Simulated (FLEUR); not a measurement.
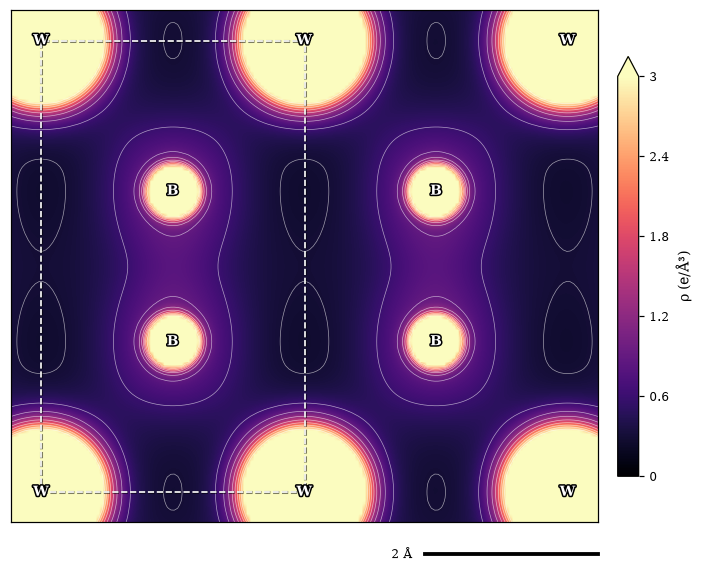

Figure. B₂W. Electron density on the (110) plane of the conventional cell.

Space group P6/mmm.

Computed with Kohn-Sham DFT of a periodic cell, PBE, all-electron in FLEUR.

The calculation treats all electrons.

What do the fields say about this system?

The section cuts through W and B sites.
B–B (1.74 Å): ρ is about 0.82 e/Å³ halfway.
B–W (2.32 Å): ρ at the midpoint is about 0.53 e/Å³.
Between the atoms the lowest density in this plane is 0.27 e/Å³.

Run time: the PBE single point behind this (3 atoms in its input) needed 92 s of wall time on one thread of Arm Neoverse V1. Launch command: `inpgen -f crystal.txt -profile fastHighL; fleur_MPI`. The host was shared with other jobs.
